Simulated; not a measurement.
## Magnetic state of GdMgNi4 from several starts

Aim: find out whether GdMgNi4 carries moments, and which collinear order costs least.

Calculated with an electronic-structure code; PBEsol with U = 6 eV on Gd f; plane-wave spin-polarised DFT, collinear, default PAW files, self-consistent single point.

**1. The structure**

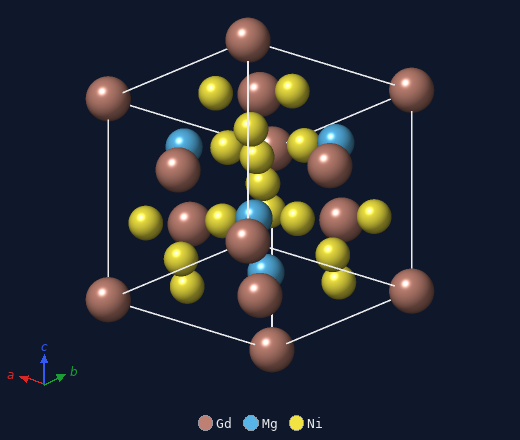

The cell as given, from a free direction (gadolinium pink, magnesium blue, nickel yellow). This picture shows the conventional cell, with its axes. Some periodic images of atoms are drawn too.

**2. Order 1, typed as ferro +++++**

A self-consistent run from these starting moments shows which magnetic state they lead to.

All moments start parallel, the simplest order.

Input file input.yaml:

```yaml
crystal:
  lattice:
    - [0.0, 3.4814687601, 3.4814687601]
    - [3.4814687601, 0.0, 3.4814687601]
    - [3.4814687601, 3.4814687601, 0.0]
  atoms:
    - { symbol: Gd, position: [0.0, 0.0, 0.0], spin: 7.0 }
    - { symbol: Mg, position: [0.75, 0.75, 0.75] }
    - { symbol: Ni, position: [0.37639294, 0.37639294, 0.37639294], spin: 1.0 }
    - { symbol: Ni, position: [0.87082117, 0.37639294, 0.37639294], spin: 1.0 }
    - { symbol: Ni, position: [0.37639294, 0.37639294, 0.87082117], spin: 1.0 }
    - { symbol: Ni, position: [0.37639294, 0.87082117, 0.37639294], spin: 1.0 }
magnetization:
  spin_polarized: true
kpoints:
  mp_grid: { grid: [8, 8, 8] }
hamiltonian:
  xc: pbesol
  hubbard:
    sites: [{ species: Gd, l: f, u_eff: 6.0 }]
    projectors: ortho-atomic
scf:
  occupations: { method: fermi_dirac, width: 0.15 }
  lower_state_search: "off"
checkpoint:
  write: ground.run
  compress: false
  write_wavefunctions: false
  write_every: 100000
```

Command:

```sh
dft run input.yaml --threads 4 --pin off --max-ram 8192MiB --backend cpu --events-out ev --progress --plain --runs-dir out
```

Numbers of over 12 decimals in the logs are rounded to 6 here.

The log of the run:

```text
band count auto-derived: 68, from the close of a first SCF at 67 (N_el = 100.0; filled up to band 50; 67 by the electrons, moments and atoms)
Engine: dft, aarch64-unknown-linux-gnu
Pseudopotentials: kind: paw
Pseudopotential: Gd, paw, valence charge 18, recommended cutoff 420 eV (normal), Gd.paw
Pseudopotential: Mg, paw, valence charge 10, recommended cutoff 420 eV (normal), Mg.paw
Pseudopotential: Ni, paw, valence charge 18, recommended cutoff 420 eV (normal), Ni.paw
Functional definition: PBEsol
  exchange = pbesol_x
  correlation = pbesol_c
Crystal: 6 atoms, lattice volume = 84.395 Å³
Basis set: ecut = 420 eV, 1639 PW (Γ)
Bands: 67, of which v1, the nominal top of the filled ones, is band 50 counted from 1 (49 counted from 0)
Symmetry: 24 space group operations
Space group: F-43m (ITA 216), of the structure as read, at distance tolerance 4.4e-5 Å
Magnetic group: BNS 216.74 (UNI 1576), of the structure as read, at distance tolerance 4.4e-5 Å
k-points: 29 of 512 (time reversal used)
Non-local potential: Gd, projectors of the file, l = 0: 3, l = 1: 2, l = 2: 2, l = 3: 3
Non-local potential: Mg, projectors of the file, l = 0: 3, l = 1: 2, l = 2: 1
Non-local potential: Ni, projectors of the file, l = 0: 3, l = 1: 2, l = 2: 3, l = 3: 1
PAW form: soft (Blöchl's): semilocal exchange-correlation on the pseudo side does not see the compensation charge
PAW frozen core: Gd, regenerated for the run's functional, and the local potential with it (the file was generated under x = pbe(κ = 0.804, μ = 0.219515), c = pbe(β = 0.066725))
PAW frozen core: Mg, regenerated for the run's functional, and the local potential with it (the file was generated under x = pbe(κ = 0.804, μ = 0.219515), c = pbe(β = 0.066725))
PAW frozen core: Ni, regenerated for the run's functional, and the local potential with it (the file was generated under x = pbe(κ = 0.804, μ = 0.219515), c = pbe(β = 0.066725))
PAW one-centre angular grid: Gd, 590 points (default); XC on 64 Gauss nodes
PAW one-centre angular grid: Mg, 110 points (default); XC on 64 Gauss nodes
PAW one-centre angular grid: Ni, 590 points (default); XC on 64 Gauss nodes
Initial density: superposition of atomic densities (chi_scale 0.1, normalization cell, long waves kept (reshape's long-wave potential 0.00 eV rms))
Starting moments: Σ|m| = 11 μB on 5 of 6 sites
Initial wavefunctions: pseudopotential atomic-orbital guess
Functional: x = pbesol(κ = 0.804, μ = 0.123457), c = pbesol(β = 0.046)
SCF iter   1: F=—  HF=-34359.229325 eV  |F-HF|=—  |Δ(HF+E_count)|=         —  Δρ=1.86e-1 (↑1.73e-1 ↓1.86e-1)  dr2=3.69e0  dr2_m=2.34e1  M=9.093 μB ∫|m|=9.129 μB  β_m=0.30  ethr=3.10e-3  ⟨swp⟩=5.8  Hψ=12432  notcnv=0  defer=17
preconditioner: auto → Kerker (q_TF=auto, 2.807 Å⁻¹)  [metal: Δε(μ)=0.013 eV  Ē_g=9.383 eV  σ=0.150 eV  W_gap=0.02  n_scr=26 (ndim 8)  ℏωp=30.8 eV  f_vac=0.000  D(μ)=5.55/eV (n_scr^D=58)]
spin=Collinear: Kerker preconditioning applied to the charge; magnetization (m = ρ↑ − ρ↓) channel mixes plain (no charge-response kernel on spin).
SCF iter   2: F=—  HF=-34360.369236 eV  |F-HF|=—  |Δ(HF+E_count)|=    1.14e0  Δρ=1.49e-1 (↑1.15e-1 ↓1.49e-1)  dr2=2.45e0  dr2_m=1.33e1  M=8.367 μB ∫|m|=8.442 μB  β_m=0.30  ethr=3.10e-3  ⟨swp⟩=2.4  Hψ=6920  notcnv=0  defer=124
SCF iter   3: F=—  HF=-34361.202953 eV  |F-HF|=—  |Δ(HF+E_count)|=   8.34e-1  Δρ=1.03e-1 (↑8.71e-2 ↓1.03e-1)  dr2=7.88e-1  dr2_m=6.89e0  M=8.253 μB ∫|m|=8.339 μB  β_m=0.30  ethr=2.45e-3  ⟨swp⟩=2.0  Hψ=4758  notcnv=0  defer=130
SCF iter   4: F=—  HF=-34361.600758 eV  |F-HF|=—  |Δ(HF+E_count)|=   3.98e-1  Δρ=7.37e-2 (↑6.90e-2 ↓7.37e-2)  dr2=2.42e-1  dr2_m=3.92e0  M=8.081 μB ∫|m|=8.177 μB  β_m=0.30  ethr=7.88e-4  ⟨swp⟩=2.4  Hψ=7164  notcnv=0  defer=128
SCF iter   5: F=—  HF=-34361.733509 eV  |F-HF|=—  |Δ(HF+E_count)|=   1.33e-1  Δρ=5.60e-2 (↑5.60e-2 ↓5.17e-2)  dr2=2.83e-2  dr2_m=2.23e0  M=7.963 μB ∫|m|=8.062 μB  β_m=0.30  ethr=2.42e-4  ⟨swp⟩=2.4  Hψ=6131  notcnv=0  defer=128
SCF iter   6: F=—  HF=-34361.924948 eV  |F-HF|=—  |Δ(HF+E_count)|=   1.91e-1  Δρ=4.26e-2 (↑4.26e-2 ↓3.61e-2)  dr2=6.70e-2  dr2_m=1.19e0  M=7.863 μB ∫|m|=7.963 μB  β_m=0.30  ethr=2.83e-5  ⟨swp⟩=2.4  Hψ=7939  notcnv=0  defer=127
SCF iter   7: F=—  HF=-34361.998271 eV  |F-HF|=—  |Δ(HF+E_count)|=   7.33e-2  Δρ=3.25e-2 (↑3.25e-2 ↓2.70e-2)  dr2=3.97e-2  dr2_m=6.81e-1  M=7.748 μB ∫|m|=7.848 μB  β_m=0.30  ethr=2.83e-5  ⟨swp⟩=2.1  Hψ=5438  notcnv=0  defer=119
SCF iter   8: F=—  HF=-34362.031466 eV  |F-HF|=—  |Δ(HF+E_count)|=   3.32e-2  Δρ=2.42e-2 (↑2.14e-2 ↓2.42e-2)  dr2=5.23e-3  dr2_m=4.01e-1  M=7.642 μB ∫|m|=7.737 μB  β_m=0.30  ethr=2.83e-5  ⟨swp⟩=2.2  Hψ=5995  notcnv=0  defer=119
Mixer restart at iter 8: flushing history
spin-set hold released at iteration 8 (site moments contracting): the magnetisation degrees of freedom join the quasi-Newton model from the next iteration; the mixer history was flushed
SCF iter   9: F=—  HF=-34362.057613 eV  |F-HF|=—  |Δ(HF+E_count)|=   2.61e-2  Δρ=1.88e-2 (↑1.72e-2 ↓1.88e-2)  dr2=1.84e-3  dr2_m=2.50e-1  M=7.561 μB ∫|m|=7.652 μB  β_m=0.64  ethr=5.23e-6  ⟨swp⟩=2.0  Hψ=5278  notcnv=0  defer=119
[...]
SCF iter  11: F=—  HF=-34362.119229 eV  |F-HF|=—  |Δ(HF+E_count)|=   1.27e-2  Δρ=1.13e-2 (↑1.13e-2 ↓2.64e-3)  dr2=1.06e-1  dr2_m=1.55e-2  M=7.146 μB ∫|m|=7.282 μB  β_m=0.90  ethr=1.84e-6  ⟨swp⟩=2.8  Hψ=8477  notcnv=0  defer=124
SCF iter  12: F=—  HF=-34362.126140 eV  |F-HF|=—  |Δ(HF+E_count)|=   6.91e-3  Δρ=7.08e-3 (↑3.91e-3 ↓7.08e-3)  dr2=5.73e-2  dr2_m=3.51e-3  M=7.022 μB ∫|m|=7.456 μB  β_m=0.70  ethr=1.84e-6  ⟨swp⟩=3.0  Hψ=9405  notcnv=0  defer=126
SCF iter  13: F=—  HF=-34362.113728 eV  |F-HF|=—  |Δ(HF+E_count)|=   1.24e-2  Δρ=9.48e-4 (↑9.48e-4 ↓2.19e-4)  dr2=7.72e-4  dr2_m=1.89e-4  M=6.938 μB ∫|m|=7.583 μB  β_m=0.76  ethr=1.84e-6  ⟨swp⟩=2.5  Hψ=8030  notcnv=0  defer=123
SCF iter  14: F=—  HF=-34362.113776 eV  |F-HF|=—  |Δ(HF+E_count)|=   4.74e-5  Δρ=2.58e-4 (↑9.24e-5 ↓2.58e-4)  dr2=3.47e-5  dr2_m=1.33e-5  M=6.920 μB ∫|m|=7.619 μB  β_m=0.88  ethr=7.72e-7  ⟨swp⟩=2.0  Hψ=4565  notcnv=0  defer=120
SCF iter  15: F=—  HF=-34362.113828 eV  |F-HF|=—  |Δ(HF+E_count)|=   5.23e-5  Δρ=3.03e-4 (↑2.23e-4 ↓3.03e-4)  dr2=1.55e-4  dr2_m=1.53e-6  M=6.917 μB ∫|m|=7.630 μB  β_m=0.88  ethr=3.47e-8  ⟨swp⟩=2.0  Hψ=5802  notcnv=0  defer=120
SCF iter  16: F=—  HF=-34362.113813 eV  |F-HF|=—  |Δ(HF+E_count)|=   1.50e-5  Δρ=3.29e-5 (↑1.37e-5 ↓3.29e-5)  dr2=2.38e-7  dr2_m=3.96e-7  M=6.915 μB ∫|m|=7.634 μB  β_m=0.94  ethr=3.47e-8  ⟨swp⟩=2.0  Hψ=4988  notcnv=0  defer=120
SCF iter  17: F=-34362.113813 eV  HF=-34362.113813 eV  |F-HF|=1.14e-8  |Δ(HF+E_count)|=   1.92e-7  Δρ=3.40e-6 (↑2.79e-6 ↓3.40e-6)  dr2=7.77e-9  dr2_m=3.63e-9  M=6.914 μB ∫|m|=7.636 μB  ethr=1.00e-10  ⟨swp⟩=10.4  Hψ=14355  notcnv=0
SCF 1, on 67 bands, converged in 17 iterations: F = -34362.113813 eV; the run's SCF on all bands comes behind
  greatest PAW one-centre occupation: 1.001 electrons in one spin orbital (limit 2), on the Ni atom at site 2 (counted from 0), in its partial waves of l = 1
The result of the SCF on 67 bands, without forces or a stress, told ahead of the SCF on all bands, whose result is the run's:
SCF converged after 17 iterations
Magnetization: 6.9142 μB (53.4571 up, 46.5429 down)
Absolute magnetization: 7.6361 μB (∫|ρ↑−ρ↓|, with the PAW one-centre terms)
Spin contamination: 0.4259 ħ² per cell (⟨S²⟩ above its minimum at these occupations)
Per-site moments (μB) at R_I (Å): [(7.055799, 1.191982), (0.011700, 1.189569), (-0.087312, 1.004164), (-0.087312, 1.004164), (-0.087312, 1.004164), (-0.087312, 1.004164)]
Free energy (F): -34362.113813 eV
Harris-Foulkes:  -34362.113813 eV  (|F-HF|=1.14e-8)
Internal energy: -34361.759544 eV  (E = F + TS)
E sigma→0 (E₀):  -34361.936679 eV
Entropy (-TS):   -0.354269 eV (-59.045 meV/atom)
Fermi energy:    15.642969 eV
--- Per-component energies (eV) ---
  E_band       = -1532.031044
  E_kinetic    = 1622.975627
  E_local      = -18964.758466  (includes V_loc(G=0)·N_el)
  E_nonlocal   = 2930.125843
  E_hartree    = 7931.070869
  E_xc         = -602.422877
  E_vxc        = -732.405118  (∫ρ·V_xc dr)
  E_hubbard    = 0.132763  (on-site DFT+U / exact-exchange correction)
  E_vhub       = -20.833044  (the Hubbard potential's part of the band-sum identity)
  E_paw        = -13008.201560  (= ΣΔE_a)
  E_vpaw       = -2229.284022  (= ΣTr[D̂ρ^β])
  E_aug_tail   = 0.001951  (compensation charges beyond the density's cutoff)
  E_ewald      = -14272.192883
  E_core_change = 1.509188  (= ΣΔE_core)
  E_smearing   = -0.354269  (= −TS)
  E_closure    = -0.000000  (closes the sum)
  Σ components = -34362.113813   (vs F -34362.113813, Δ=0.00e0)
--- Band table (eV; the first three rows and the last of 58) ---
  k-point 0 ↑: bands = [... 46 lower, 14.8288, 14.8288, 14.8288, 15.4858, 15.4858, 15.4858, 15.8174, 15.8174, ... 13 higher]
  k-point 1 ↑: bands = [... 46 lower, 14.8246, 14.8459, 14.8459, 15.1341, 15.1341, 15.1853, 15.8174, 15.8342, ... 13 higher]
  k-point 2 ↑: bands = [... 46 lower, 14.4369, 14.8143, 14.8469, 14.8469, 15.0407, 15.0407, 15.8174, 15.9893, ... 13 higher]
  k-point 28 ↓: bands = [... 46 lower, 15.4680, 15.6123, 17.5190, 18.4476, 18.6011, 19.1477, 19.5022, 19.5334, ... 13 higher]
Bands: 68, of which v1, the nominal top of the filled ones, is band 50 counted from 1 (49 counted from 0)
Initial density: handed on by an earlier stage of this run
Starting moments: Σ|m| = 11 μB on 5 of 6 sites; this step starts from the density that it was given
iter 1 solved again at ethr=1.82e-8 eV; its pass at ethr=3.10e-3 eV (dr2=1.82e-5 eV) is discarded
SCF iter   1: F=—  HF=-34362.113813 eV  |F-HF|=—  |Δ(HF+E_count)|=         —  Δρ=4.15e-6 (↑2.06e-6 ↓4.15e-6)  dr2=6.07e-9  dr2_m=4.12e-9  M=6.914 μB ∫|m|=7.636 μB  β_m=0.30  ethr=1.82e-8  ⟨swp⟩=4.0  Hψ=27641  notcnv=0
preconditioner: auto → Kerker (q_TF=auto, 2.807 Å⁻¹)  [metal: Δε(μ)=0.008 eV  Ē_g=10.028 eV  σ=0.150 eV  W_gap=0.01  n_scr=26 (ndim 8)  ℏωp=30.8 eV  f_vac=0.000  D(μ)=4.63/eV (n_scr^D=58)]
spin=Collinear: Kerker preconditioning applied to the charge; magnetization (m = ρ↑ − ρ↓) channel mixes plain (no charge-response kernel on spin).
SCF iter   2: F=-34362.113813 eV  HF=-34362.113813 eV  |F-HF|=8.88e-9  |Δ(HF+E_count)|=   1.95e-8  Δρ=3.44e-6 (↑3.44e-6 ↓2.22e-6)  dr2=1.08e-8  dr2_m=2.85e-9  M=6.914 μB ∫|m|=7.636 μB  ethr=6.07e-12  ⟨swp⟩=7.0  Hψ=14440  notcnv=0
SCF 2 converged in 2 iterations: F = -34362.113813 eV  dr2 = 1.08e-8
  greatest PAW one-centre occupation: 1.001 electrons in one spin orbital (limit 2), on the Ni atom at site 3 (counted from 0), in its partial waves of l = 1
SCF converged after 19 iterations (17 of them on 67 bands)
Magnetization: 6.9141 μB (53.4571 up, 46.5429 down)
Absolute magnetization: 7.6362 μB (∫|ρ↑−ρ↓|, with the PAW one-centre terms)
Spin contamination: 0.4259 ħ² per cell (⟨S²⟩ above its minimum at these occupations)
Per-site moments (μB) at R_I (Å): [(7.055800, 1.191982), (0.011701, 1.189569), (-0.087316, 1.004164), (-0.087316, 1.004164), (-0.087316, 1.004164), (-0.087316, 1.004164)]
Free energy (F): -34362.113813 eV
Harris-Foulkes:  -34362.113813 eV  (|F-HF|=8.88e-9)
Internal energy: -34361.759543 eV  (E = F + TS)
E sigma→0 (E₀):  -34361.936678 eV
Entropy (-TS):   -0.354270 eV (-59.045 meV/atom)
Fermi energy:    15.642981 eV
--- Per-component energies (eV) ---
  E_band       = -1532.029020
  E_kinetic    = 1622.975710
  E_local      = -18964.748918  (includes V_loc(G=0)·N_el)
  E_nonlocal   = 2930.123733
  E_hartree    = 7931.063065
  E_xc         = -602.423113
  E_vxc        = -732.405438  (∫ρ·V_xc dr)
  E_hubbard    = 0.132760  (on-site DFT+U / exact-exchange correction)
  E_vhub       = -20.833045  (the Hubbard potential's part of the band-sum identity)
  E_paw        = -13008.201037  (= ΣΔE_a)
  E_vpaw       = -2229.282557  (= ΣTr[D̂ρ^β])
  E_aug_tail   = 0.001951  (compensation charges beyond the density's cutoff)
  E_ewald      = -14272.192883
  E_core_change = 1.509188  (= ΣΔE_core)
  E_smearing   = -0.354270  (= −TS)
  E_closure    = 0.000000  (closes the sum)
  Σ components = -34362.113813   (vs F -34362.113813, Δ=0.00e0)
--- Band table (eV; the first three rows and the last of 58) ---
  k-point 0 ↑: bands = [... 46 lower, 14.8289, 14.8289, 14.8289, 15.4858, 15.4858, 15.4858, 15.8174, 15.8174, ... 14 higher]
  k-point 1 ↑: bands = [... 46 lower, 14.8246, 14.8459, 14.8459, 15.1341, 15.1341, 15.1853, 15.8174, 15.8343, ... 14 higher]
  k-point 2 ↑: bands = [... 46 lower, 14.4369, 14.8143, 14.8469, 14.8469, 15.0407, 15.0407, 15.8174, 15.9893, ... 14 higher]
  k-point 28 ↓: bands = [... 46 lower, 15.4680, 15.6123, 17.5190, 18.4476, 18.6012, 19.1477, 19.5023, 19.5335, ... 14 higher]
Occupation matrices written to <dir>
```

It took 27 s on 4 threads of Arm Neoverse V1, shared host; peak memory 0.62 GiB; 1.7 min of CPU time.

Site moment by atom:

| atom | site moment (μB) |
| --- | --- |
| Gd1 | 7.06 |
| Mg2 | 0.01 |
| Ni3 | -0.09 |
| Ni4 | -0.09 |
| Ni5 | -0.09 |
| Ni6 | -0.09 |

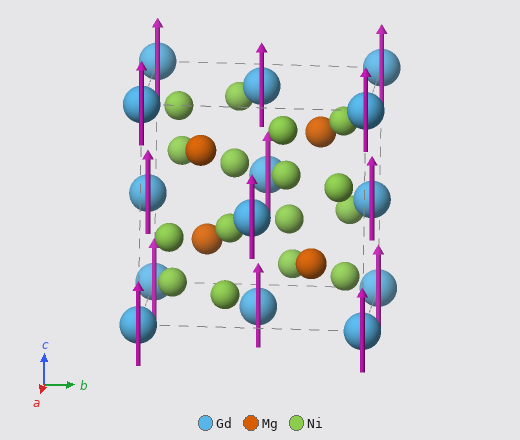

Site moment as arrows, the longest 7.06 μB. Up and down stand for the sign. Arrows give size and sign along the axis of quantisation, drawn up and down the page. Some periodic images of atoms are drawn too.

The run ends ferromagnetic, with moments up to 7.06 μB; some typed moments fell under 0.15 μB.

**3. Order 2, typed as ferri +++−−**

Now an order with opposed moments, at the same cutoff and smearing.

Edit input.yaml of step 2 so:

```diff
@@ -10,4 +10,4 @@
     - { symbol: Ni, position: [0.87082117, 0.37639294, 0.37639294], spin: 1.0 }
-    - { symbol: Ni, position: [0.37639294, 0.37639294, 0.87082117], spin: 1.0 }
-    - { symbol: Ni, position: [0.37639294, 0.87082117, 0.37639294], spin: 1.0 }
+    - { symbol: Ni, position: [0.37639294, 0.37639294, 0.87082117], spin: -1.0 }
+    - { symbol: Ni, position: [0.37639294, 0.87082117, 0.37639294], spin: -1.0 }
 magnetization:
```

The log of the run:

```text
[...]
Crystal: 6 atoms, lattice volume = 84.395 Å³
Basis set: ecut = 420 eV, 1639 PW (Γ)
Bands: 67, of which v1, the nominal top of the filled ones, is band 50 counted from 1 (49 counted from 0)
Symmetry: 4 space group operations
[...]
k-points: 95 of 512 (time reversal used)
[...]
Starting moments: Σ|m| = 11 μB on 5 of 6 sites
[...]
SCF iter   1: F=—  HF=-34359.365095 eV  |F-HF|=—  |Δ(HF+E_count)|=         —  Δρ=1.94e-1 (↑1.65e-1 ↓1.94e-1)  dr2=3.67e0  dr2_m=2.35e1  M=7.307 μB ∫|m|=9.268 μB  β_m=0.30  ethr=3.10e-3  ⟨swp⟩=5.8  Hψ=41050  notcnv=0  defer=43
[...]
SCF iter  22: F=-34362.113813 eV  HF=-34362.113813 eV  |F-HF|=5.22e-8  |Δ(HF+E_count)|=   2.15e-8  Δρ=5.29e-6 (↑4.22e-6 ↓5.29e-6)  dr2=4.73e-8  dr2_m=1.75e-9  M=6.914 μB ∫|m|=7.636 μB  ethr=1.00e-10  ⟨swp⟩=8.8  Hψ=37190  notcnv=0
SCF 1, on 67 bands, converged in 22 iterations: F = -34362.113813 eV; the run's SCF on all bands comes behind
[...]
SCF converged after 22 iterations
Magnetization: 6.9141 μB (53.4571 up, 46.5429 down)
Absolute magnetization: 7.6363 μB (∫|ρ↑−ρ↓|, with the PAW one-centre terms)
[...]
Per-site moments (μB) at R_I (Å): [(7.055813, 1.191982), (0.011707, 1.189569), (-0.087342, 1.004164), (-0.087342, 1.004164), (-0.087335, 1.004164), (-0.087335, 1.004164)]
Free energy (F): -34362.113813 eV
[...]
Internal energy: -34361.759552 eV  (E = F + TS)
E sigma→0 (E₀):  -34361.936683 eV
Entropy (-TS):   -0.354261 eV (-59.043 meV/atom)
Fermi energy:    15.642918 eV
[...]
--- Band table (eV; the first three rows and the last of 190) ---
  k-point 0 ↑: bands = [... 46 lower, 14.8288, 14.8288, 14.8288, 15.4858, 15.4858, 15.4858, 15.8174, 15.8174, ... 13 higher]
  k-point 1 ↑: bands = [... 46 lower, 14.8245, 14.8458, 14.8458, 15.1341, 15.1341, 15.1853, 15.8174, 15.8342, ... 13 higher]
  k-point 2 ↑: bands = [... 46 lower, 14.4369, 14.8143, 14.8469, 14.8469, 15.0406, 15.0406, 15.8173, 15.9893, ... 13 higher]
  k-point 94 ↓: bands = [... 46 lower, 15.4680, 15.6122, 17.5190, 18.4476, 18.6012, 19.1477, 19.5022, 19.5335, ... 13 higher]
Bands: 68, of which v1, the nominal top of the filled ones, is band 50 counted from 1 (49 counted from 0)
[...]
SCF iter   2: F=-34362.113813 eV  HF=-34362.113813 eV  |F-HF|=4.42e-8  |Δ(HF+E_count)|=   1.84e-8  Δρ=5.40e-6 (↑5.40e-6 ↓3.45e-6)  dr2=4.38e-8  dr2_m=1.21e-9  M=6.914 μB ∫|m|=7.636 μB  ethr=6.78e-11  ⟨swp⟩=6.1  Hψ=45820  notcnv=0
SCF 2 converged in 2 iterations: F = -34362.113813 eV  dr2 = 4.38e-8
[...]
SCF converged after 24 iterations (22 of them on 67 bands)
Magnetization: 6.9141 μB (53.4571 up, 46.5429 down)
Absolute magnetization: 7.6363 μB (∫|ρ↑−ρ↓|, with the PAW one-centre terms)
[...]
Per-site moments (μB) at R_I (Å): [(7.055815, 1.191982), (0.011707, 1.189569), (-0.087344, 1.004164), (-0.087344, 1.004164), (-0.087342, 1.004164), (-0.087342, 1.004164)]
Free energy (F): -34362.113813 eV
[...]
Internal energy: -34361.759542 eV  (E = F + TS)
E sigma→0 (E₀):  -34361.936678 eV
Entropy (-TS):   -0.354271 eV (-59.045 meV/atom)
Fermi energy:    15.643001 eV
[...]
--- Band table (eV; the first three rows and the last of 190) ---
  k-point 0 ↑: bands = [... 46 lower, 14.8289, 14.8289, 14.8289, 15.4858, 15.4858, 15.4858, 15.8175, 15.8175, ... 14 higher]
  k-point 1 ↑: bands = [... 46 lower, 14.8246, 14.8459, 14.8459, 15.1341, 15.1341, 15.1853, 15.8175, 15.8343, ... 14 higher]
  k-point 2 ↑: bands = [... 46 lower, 14.4370, 14.8144, 14.8469, 14.8470, 15.0407, 15.0407, 15.8174, 15.9893, ... 14 higher]
  k-point 94 ↓: bands = [... 46 lower, 15.4681, 15.6123, 17.5191, 18.4476, 18.6012, 19.1477, 19.5023, 19.5336, ... 14 higher]
Occupation matrices written to <dir>
```

It took 98 s on 4 threads; peak memory 1.1 GiB.

Site moment by atom:

| atom | site moment (μB) |
| --- | --- |
| Gd1 | 7.06 |
| Mg2 | 0.01 |
| Ni3 | -0.09 |
| Ni4 | -0.09 |
| Ni5 | -0.09 |
| Ni6 | -0.09 |

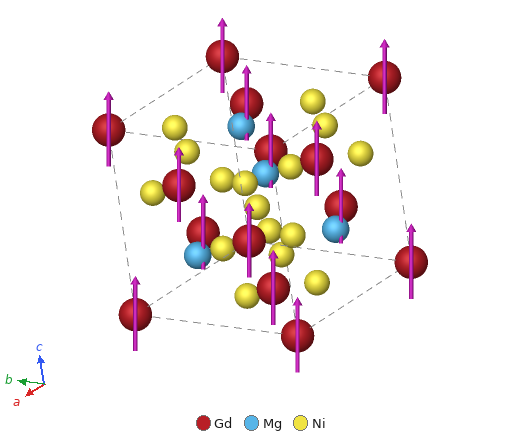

Site moment as arrows, the longest 7.06 μB. Up and down stand for the sign. Arrows give size and sign along the axis of quantisation, drawn up and down the page. Some periodic images of atoms are drawn too.

The run ends ferromagnetic, with moments up to 7.06 μB; some typed moments fell under 0.15 μB.

(Continued in part 2 of 2.)

[Logs and program files are shortened in this print: banners, set-up blocks, solver, clock and traceback lines can be left out without a mark of their own.]

[Logs are printed without paths, hosts, clocks, repeated set-up lines and the standing remarks that a program may print on its own settings, such as how far it seeks lower states.]

[Hosts, paths, dates, database ids (printed as entryN), source tags and the programs' standing remarks are cut or masked in the printed files.]

[Where a cell is said to come from a database of computed structures, the database is the Materials Project.]
